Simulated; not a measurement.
# Charge state −1 of F_i (void) in Si3N4 (P6_3/m), part 2 of 2

How does the lattice of Si3N4 (P6_3/m) respond to F_i (void) at charge −1, and which states lie at the filling edge? The model is a cell of 126 host atoms with 1 F put in.

Plane-wave PAW DFT, PBEsol; relaxation and single points of a defect supercell at fixed charge in a uniform background.

So far: The structure; Relaxing the atoms, PBEsol.

## 3. Single point on the relaxed structure

Level of this step: plane-wave PAW DFT, PBEsol; single point of a charged defect supercell on the structure relaxed with PBEsol; PAW set soft_1.

Defect states can disperse in a cell of this size, so the energy is taken again at a 2×2×2 shifted mesh, on the relaxed structure. This run also reports how far each state near the gap is spread.

The sampling is now a 2×2×2 shifted mesh.

qm1.point/input.yaml reads:

```yaml
crystal:
  checkpoint: "../qm1.relax.run"
  host: checkpoint
total_charge: -1
basis:
  ecutwfc: 420
  xc_grid: 2
hamiltonian:
  xc: pbesol
  pseudopotentials: { kind: paw, paw: { folder: soft_1 }, xc_functional: pbe }
kpoints:
  mp_grid: { grid: [2, 2, 2], shift: [0.5, 0.5, 0.5] }
scf:
  occupations: { method: fermi_dirac, width: 0.01 }
  max_iter: 80
output:
  forces: true
  eigenvalues: true
  charged_corrections:
    epsilon: [4.29, 4.29, 4.37]
    static_epsilon: [8.29, 8.29, 8.25]
    defect_position: [0.0, 1.0, 0.666667]
  eigenstates: { localisation: true }
  populations: true
  band_densities: [{ bands: [v1, v1] }, { bands: [c1, c1] }]
  write_density: true
  write_potential: true
  volumetric_format: npy
checkpoint:
  read: "../qm1.relax.run"
  write: "../qm1.point.run"
  compress: false
  write_wavefunctions: false
  write_every: 100000
```

Command:

```sh
$ dft run input.yaml --threads 4 --pin off --max-ram 15073MiB --backend cpu --events-out ev --progress --plain --runs-dir out
```

Numbers of over 12 decimals in the logs are rounded to 6 here.

Output:

```text
[...]
crystal.checkpoint: the structure is that of <dir>, a `relax` run, at its step 8: its result, under pbesol at a charge of -1 e; 127 atoms read, 0 with a starting moment; crystal.structure_sha256 for this input is
[...]
Crystal: 127 atoms, lattice volume = 1318.628 Å³
Basis set: ecut = 420 eV, 25805 PW (Γ), exchange–correlation on 180×180×120 points (8 copies of the dense FFT grid, shifted against one another)
Bands: 419, of which v1, the nominal top of the filled ones, is band 292 counted from 1 (291 counted from 0)
Symmetry: 1 space group operations
[...]
k-points: 4 of 8 (time reversal used)
[...]
Stability of the state it starts from, as read at its close in the unpolarized treatment: not read negative (Ritz values of 1 − χ₀K, real part plus size of imaginary part, from 1.1 to 1.5, by its mixing steps under no symmetry)
[...]
iter 1 solved again at ethr=2.08e-8 eV; its pass at ethr=3.10e-3 eV (dr2=1.22e-4 eV) is discarded
[...]
SCF iter   4: F=-61753.927109 eV  HF=-61753.927109 eV  |F-HF|=1.19e-8  |Δ(HF+E_count)|=   2.90e-8  Δρ=1.56e-6  dr2=3.45e-8  ethr=1.71e-11  ⟨swp⟩=16.5  Hψ=11361  notcnv=0
SCF 1 converged in 4 iterations: F = -61753.927109 eV  dr2 = 3.45e-8
[...]
SCF converged after 4 iterations
Free energy (F): -61753.927109 eV
[...]
Internal energy: -61753.927109 eV  (E = F + TS)
E sigma→0 (E₀):  -61753.927109 eV
Fermi energy:    10.391363 eV
[...]
--- Forces (eV/Å), atoms counted from 1 ---
  atom   1  Si     0.00195948    -0.00308937    -0.00389236
  atom   2  Si    -0.00035531     0.00022549     0.00048942
  [... 40 atoms left out ...]
  atom  43  Si     0.00295142    -0.00457924     0.00650999
  [... 8 atoms left out ...]
  atom  52  Si    -0.00049831     0.00573403     0.00571820
  [... 4 atoms left out ...]
  atom  57  Si    -0.00377968    -0.00179415     0.00433005
  [... 11 atoms left out ...]
  atom  69  N     -0.00060933    -0.00043846    -0.00449959
  [... 6 atoms left out ...]
  atom  76  N     -0.00137471    -0.00327005    -0.00595081
  [... 7 atoms left out ...]
  atom  84  N      0.00100626     0.00104951    -0.00456855
  [... 27 atoms left out ...]
  atom 112  N      0.00331329     0.00176472     0.00008125
  [... 4 atoms left out ...]
  atom 117  N     -0.00168363    -0.00291149     0.00187956
  [... 3 atoms left out ...]
  atom 121  N     -0.00177010     0.00264872     0.00030177
  [... 5 atoms left out ...]
  atom 127  F      0.00057979     0.00222411    -0.00616402
  max |Σ_I F_I| component: 1.54e-5 eV/Å
[...]
F Makov-Payne    = n/a  (the rows are of the electrons' constant alone; dft place-levels tells what screens the charge)
[...]
--- Band table (eV) ---
[...]
[... further k-points left out ...]
--- Löwdin populations: 127 sites ---
  site symbol       q [e]
     0     Si      2.6474
     1     Si      2.6499
  [... 40 atoms left out ...]
    42     Si      2.6374
  [... 8 atoms left out ...]
    51     Si      2.6374
  [... 4 atoms left out ...]
    56     Si      2.6374
  [... 11 atoms left out ...]
    68      N      5.8834
  [... 6 atoms left out ...]
    75      N      5.8834
  [... 7 atoms left out ...]
    83      N      5.8834
  [... 27 atoms left out ...]
   111      N      5.8920
  [... 4 atoms left out ...]
   116      N      5.8921
  [... 3 atoms left out ...]
   120      N      5.8921
  [... 5 atoms left out ...]
   126      F      7.6574
  spilling = 0.014076 (of n_electrons = 584.000000)
--- Band densities, each state counted as filled ---
  window                                       electrons  max residual (eV)  cut levels
  bands: [v1, v1]                               2.000000             3.3e-9           0
  bands: [c1, c1]                               2.000000             1.2e-4           0
```

The job ended after 3.8 min (4 threads of Arm Neoverse V1, shared host; peak memory 8.9 GiB).

The column dr2 measures how far the density is from self-consistency, as an energy; F and HF (Harris–Foulkes) agree once it is small.

Under PBEsol at a 2×2×2 shifted mesh the largest force component on this structure is 0.01 eV/Å.

States next to the filling edge at the first k-point, on the run's own zero (eigenstates.tsv). The participation number counts the atoms that a state is spread over, of 127; bands count from 0.

| spin | band | energy (eV) | occupation | participation | largest share on | share |
| --- | --- | --- | --- | --- | --- | --- |
| both | 286 | 7.822 | 2.00 | 28.3 | N63 | 0.09 |
| both | 287 | 7.825 | 2.00 | 28.4 | N62 | 0.09 |
| both | 288 | 7.937 | 2.00 | 18.5 | F127 | 0.20 |
| both | 289 | 7.944 | 2.00 | 49.7 | F127 | 0.06 |
| both | 290 | 8.076 | 2.00 | 3.2 | F127 | 0.53 |
| both | 291 | 8.080 | 2.00 | 3.5 | F127 | 0.51 |
| both | 292 | 12.698 | 0.00 | 98.4 | Si5 | 0.02 |
| both | 293 | 12.714 | 0.00 | 105.1 | Si95 | 0.02 |
| both | 294 | 12.734 | 0.00 | 99.7 | Si12 | 0.02 |
| both | 295 | 12.988 | 0.00 | 91.3 | Si5 | 0.02 |
| both | 296 | 13.037 | 0.00 | 90.6 | Si6 | 0.03 |

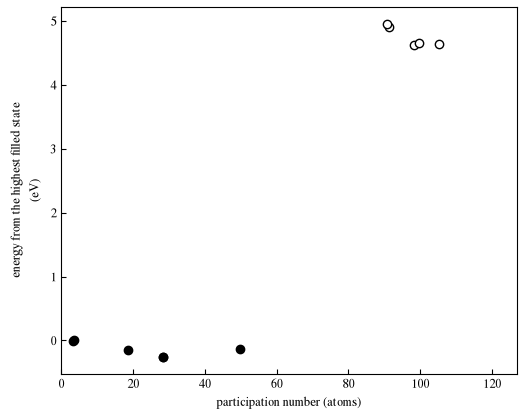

States next to the filling edge at the first k-point: energy against spread. Filled marks are occupied, open marks empty.

Under PBEsol at the first k-point of a 2×2×2 shifted mesh, the highest filled state is spread over 4 of 127 atoms, and the lowest empty one, 4.62 eV above it, is spread over 98 of 127 atoms.

Löwdin populations of the atoms near the centre, and their excess over far atoms of the same element, which can also hold differences between inequivalent host sites (the log counts sites from 0):

| atom | distance from the centre (Å) | electrons | excess |
| --- | --- | --- | --- |
| F127 | 0.72 | 7.657 | - |
| N121 | 2.55 | 5.892 | -0.014 |
| N117 | 2.55 | 5.892 | -0.014 |
| N112 | 2.55 | 5.892 | -0.014 |
| N84 | 2.67 | 5.883 | -0.023 |
| N69 | 2.67 | 5.883 | -0.023 |
| N76 | 2.67 | 5.883 | -0.023 |
| Si57 | 2.70 | 2.637 | -0.012 |

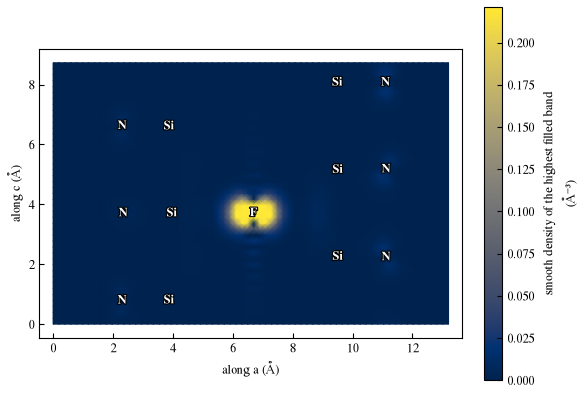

Smooth density of the highest filled band in the ac plane at fractional y = 0.000, through the centre, with atoms of Si and N and F within 0.45 Å of it.

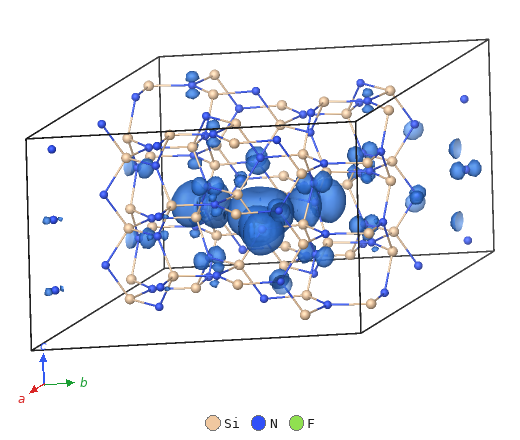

Surface of smooth density of the highest filled band = 0.0086 Å⁻³, which holds about 70 % of the integral of its size. Bonds to atoms that aren't drawn are left out.

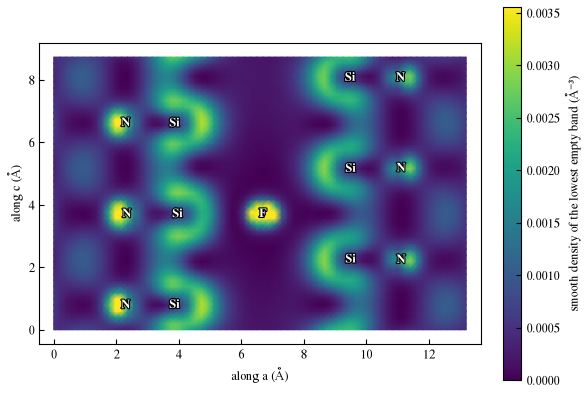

Smooth density of the lowest empty band in the ac plane at fractional y = 0.000, through the centre, with atoms of Si and N and F within 0.45 Å of it.

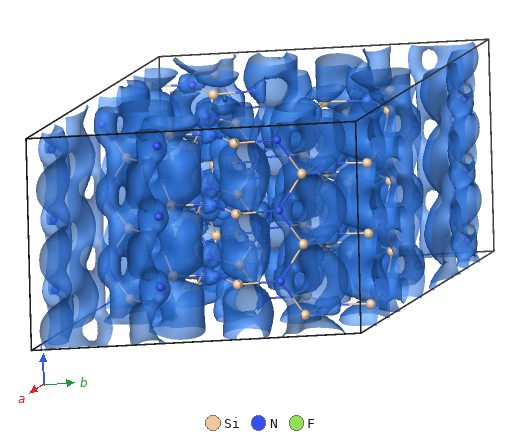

Surface of smooth density of the lowest empty band = 0.0017 Å⁻³, which holds about 70 % of the integral of its size. Bonds to atoms that aren't drawn are left out.

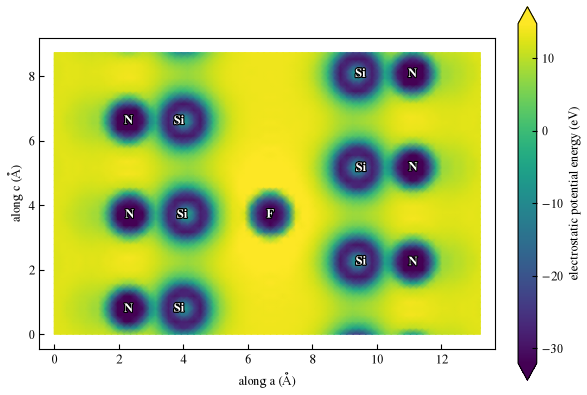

Electrostatic potential energy in the ac plane at fractional y = 0.000, through the centre, with atoms of Si and N and F within 0.45 Å of it. With pseudopotentials it is smooth inside the atoms' cores, unlike the true potential.

From the caveats of place-levels on the PBEsol run of this state at a 2×2×2 shifted mesh, each cut to its opening words:

- charge −1: it parts from the run at its places by a charge that spreads by about 4.4 Å along one vector (2 Å or more is wide), by its potential at epsilon [4.29, 4.29, [...]

## 4. Outcome

| Item | Value |
| --- | --- |
| charge | −1 |
| total moment | none, the run has no spin polarisation |
| energy gained in the first finished relaxation of this state as set up | 5.58 eV, from the start as set up |
| largest displacement from the places given at the start | 0.72 Å |
| neighbours of F127 | N 2.57, N 2.57, N 2.57, Si 2.60, Si 2.61, Si 2.61 Å |
| highest filled state at the first k-point | spread over 4 of 127 atoms |
| lowest empty state at the first k-point | 4.62 eV above it, spread over 98 of 127 atoms |

What this shows: At charge −1 the cell relaxes by 5.58 eV from its start (a figure that depends in part on that start) in its first finished relaxation; after the last one (PBEsol) atoms stand up to 0.72 Å from the places given at the start; at the first k-point the highest filled state is spread over 4 of 127 atoms and the lowest empty one lies 4.62 eV above it. place-levels (PBEsol) holds charge −1 at 0 μB, and puts (0/−1) at 0.33 eV above the valence top, with a gap of 4.19 eV. The energy fell by 5.582 eV from the randomly displaced start; against the sites as typed, F127 ends farthest off, by 0.72 Å, once the mean shift is taken out. F127 ends 0.72 Å from where it was put, so the defect's name tells the start alone. Against a neutral run at the same places, place-levels reads the difference in charge as wide (4.35 Å where it is widest against the cell, wide from 1.98 Å); the carrier so read can be that of either run. Limits: the images are only 8.7 Å apart; PBEsol makes the gap too small and tends to spread out bound carriers.

[Logs are printed without paths, hosts, clocks, repeated set-up lines and the standing remarks that a program may print on its own settings, such as how far it seeks lower states.]

[Hosts, paths, dates, database ids (printed as entryN), source tags and the programs' standing remarks are cut or masked in the printed files.]

[A defect's name tells the site on which it was built; relaxed atoms can leave that site.]

[For some hosts the program warned that the k-mesh of the response run may be too coarse for force constants and the static dielectric constant; such warnings are not shown here.]
